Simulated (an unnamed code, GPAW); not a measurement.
# The optics of NbAuS3 (model structure), part 2 of 2

Aim: to see which settings the spectrum of NbAuS3 (model structure) depends on. The structure is a model built here, which may or may not match a known phase. It was built so: All Ag replaced by Au and O replaced by S in the Pm-3m structure of NbAgO3. The cell is first relaxed with the unnamed code.

GPAW 26.7.0; DFT, revPBE, plane-wave PAW (GPAW data sets), scalar-relativistic, RPA, optical limit.

So far. Step 5 (Dielectric function, RPA): The Im ε, E ∥ x has a distinct peak at 2.21 eV.  Step 7 (ALDA kernel): The Im ε (base run) has a distinct peak at 2.21 eV. 

**8. Another setting tried**

In this try the input is made faulty on purpose, to show what that does.

This step: DFT, revPBE, plane-wave PAW (GPAW data sets), scalar-relativistic, RPA, optical limit (GPAW 26.7.0).

Contents of df.py:

```python
from gpaw.response.df import DielectricFunction

df = DielectricFunction('full.gpw', frequencies={'type': 'nonlinear', 'domega0': 0.03, 'omega2': 8},
                        ecut=1,
                        eta=0.2,
                        nbands=59,
                        rate=0.1,
                        txt='df.txt')
for direction in ['x']:
    df.get_dielectric_function(xc='RPA', direction=direction, filename=f'df_{direction}.csv')
```

Started as:

```bash
$ OMP_NUM_THREADS=1 python df.py
```

Output:

```text
Using integrator: PointIntegrator
NonLinearFrequencyDescriptor(from 0.000 to 79.533 eV, 519 points)
Nonperiodic BCs:  [False False False]
Using integrator: PointIntegrator
NonLinearFrequencyDescriptor(from 0.000 to 79.533 eV, 519 points)
Nonperiodic BCs:  [False False False]
Using integrator: PointIntegrator

Calculating chi0 body with:
    Ground state adapter containing:
    Number of spins: 1
    Number of kpoints: 512
    Number of irreducible kpoints: 35
    Number of completely occupied states: 18
    Number of partially occupied states: 25

    Linear response parametrization:
    q_c: [0.0, 0.0, 0.0]
    Number of frequency points: 519
    Planewave cutoff: 1.0
    Number of bands: 59
    Number of planewaves: 1
    Broadening (eta): 0.2

Integrating chi0 body.

Symmetries of q_c:
    Direct symmetries (Uq -> q): 48
    Indirect symmetries (TUq -> q): 0
In total 48 allowed symmetries.

35 groups of equivalent kpoints. 93.1640625% reduction.

Integral kind: spectral function

Calculating chi0 optical extensions with:
    Ground state adapter containing:
    Number of spins: 1
    Number of kpoints: 512
    Number of irreducible kpoints: 35
    Number of completely occupied states: 18
    Number of partially occupied states: 25

    Linear response parametrization:
    Number of frequency points: 519
    Planewave cutoff: 1.0
    Number of bands: 59
    Number of planewaves: 1
    Broadening (eta): 0.2
Integrating chi0 head and wings.

Symmetries of q_c:
    Direct symmetries (Uq -> q): 48
    Indirect symmetries (TUq -> q): 0
In total 48 allowed symmetries.

35 groups of equivalent kpoints. 93.1640625% reduction.

Integral kind: spectral function wings

Calculating drude chi0 with:
    Number of frequency points:519
    Plasma frequency decay rate: 0.1 eV

    Ground state adapter containing:
    Number of spins: 1
    Number of kpoints: 512
    Number of irreducible kpoints: 35
    Number of completely occupied states: 18
    Number of partially occupied states: 25

Symmetries of q_c:
    Direct symmetries (Uq -> q): 48
    Indirect symmetries (TUq -> q): 0
In total 48 allowed symmetries.

35 groups of equivalent kpoints. 93.1640625% reduction.

Integral kind: intraband
Plasma frequency:
[[3.-0.j 0.+0.j 0.+0.j]
 [0.+0.j 3.-0.j 0.+0.j]
 [0.+0.j 0.+0.j 3.-0.j]]
```

The run finished. A setting was moved off its sound value on purpose, so it serves as a test and not as the result.

The fault put into the input: a local-field cutoff so low that hardly any G vector is left.

The base run's input doesn't have this fault.

The runs together. The Im ε by photon energy; read off at these points:

| photon energy (eV) | sound run | this run |
| --- | --- | --- |
| 2 | 14.1 | 14.6 |
| 4 | 5.12 | 5.20 |
| 6 | 4.83 | 4.88 |
| 8 | 3.05 | 3.45 |
| 10 | 1.78 | 2.09 |
| 12 | 1.24 | 1.83 |
| 14 | 1.17 | 2.70 |
| 16 | 1.08 | 0.965 |
| 18 | 0.784 | 0.575 |
| 20 | 0.675 | 0.346 |

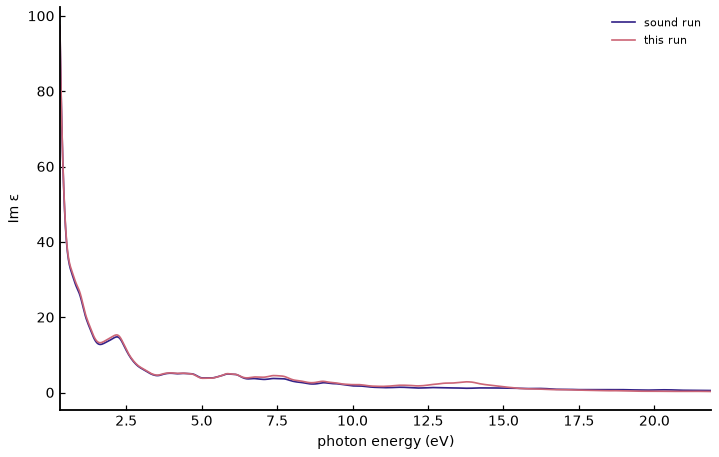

Im ε against photon energy.

**9. Fewer bands**

The geometry of step 5 again, with the band count changed.

How many empty bands does the window need?

Changes to df.py since step 8:

```diff
@@ -3,5 +3,5 @@
 df = DielectricFunction('full.gpw', frequencies={'type': 'nonlinear', 'domega0': 0.03, 'omega2': 8},
-                        ecut=1,
+                        ecut=50,
                         eta=0.2,
-                        nbands=59,
+                        nbands=33,
                         rate=0.1,
```

Started as:

```bash
$ OMP_NUM_THREADS=1 python df.py
```

Output:

```text
Using integrator: PointIntegrator
NonLinearFrequencyDescriptor(from 0.000 to 65.973 eV, 499 points)
Nonperiodic BCs:  [False False False]
Using integrator: PointIntegrator
NonLinearFrequencyDescriptor(from 0.000 to 65.973 eV, 499 points)
Nonperiodic BCs:  [False False False]
Using integrator: PointIntegrator

Calculating chi0 body with:
    Ground state adapter containing:
    Number of spins: 1
    Number of kpoints: 512
    Number of irreducible kpoints: 35
    Number of completely occupied states: 18
    Number of partially occupied states: 25

[...]
Integral kind: spectral function wings

Calculating drude chi0 with:
    Number of frequency points:499
    Plasma frequency decay rate: 0.1 eV

    Ground state adapter containing:
    Number of spins: 1
    Number of kpoints: 512
    Number of irreducible kpoints: 35
    Number of completely occupied states: 18
    Number of partially occupied states: 25

Symmetries of q_c:
    Direct symmetries (Uq -> q): 48
    Indirect symmetries (TUq -> q): 0
In total 48 allowed symmetries.

35 groups of equivalent kpoints. 93.1640625% reduction.

Integral kind: intraband
Plasma frequency:
[[3.-0.j 0.+0.j 0.+0.j]
 [0.+0.j 3.-0.j 0.+0.j]
 [0.+0.j 0.+0.j 3.-0.j]]
```

The runs together. Table of Im ε by photon energy; read off at these points:

| photon energy (eV) | base run | fewer bands |
| --- | --- | --- |
| 2 | 14.1 | 14.0 |
| 4 | 5.12 | 5.08 |
| 6 | 4.83 | 4.85 |
| 8 | 3.05 | - |
| 10 | 1.78 | - |
| 12 | 1.24 | - |
| 14 | 1.17 | - |
| 16 | 1.08 | - |
| 18 | 0.784 | - |
| 20 | 0.675 | - |

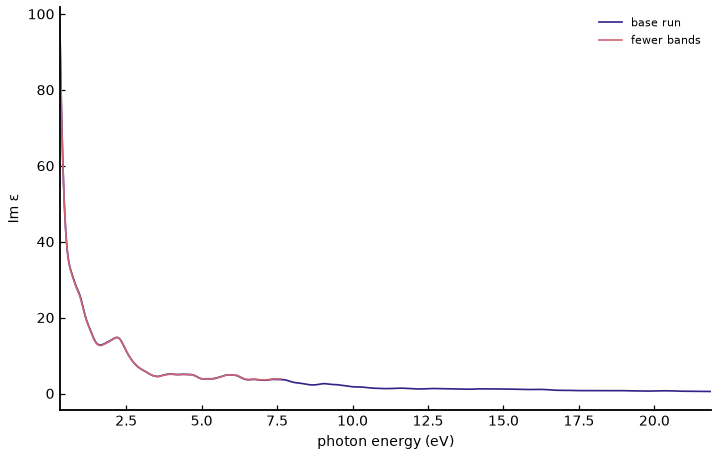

Im ε, plotted against photon energy.

The Im ε (base run) has a distinct peak at 2.21 eV. 

**10. Results**

**Reading.** The carriers' damping of 0.1 eV is typed, not computed; it shapes the response at the lowest energies. The run has no spin polarisation; magnetic order or correlation, untested here, could change the spectrum. Spin-orbit coupling is left out although heavy atoms are present. The curves end at 22 eV, about where the summed bands run out. In this version of GPAW the matrix elements of the optical limit are incomplete, which can lower ε − 1 by up to a tenth where first-row anions or d states rule, and shift it by more in d metals. GPAW's carrier term has the form −ωp²/(ω + i·rate)², which damps like twice the rate and fails at low energy, so the curves leave the lowest energies out. In the base run the sum runs over mesh points 0.16 Å⁻¹ apart with no interpolation, so peaks are partly noise of the mesh, and the Drude plasma energy, a sum over the Fermi surface, isn't converged.

[Machine, clock and banner lines and Python warnings are left out of the logs.]

[Logs are printed without paths, hosts, clocks, repeated set-up lines and the standing remarks that a program may print on its own settings, such as how far it seeks lower states.]

[Hosts, paths, dates, database ids (printed as entryN), source tags and the programs' standing remarks are cut or masked in the printed files.]
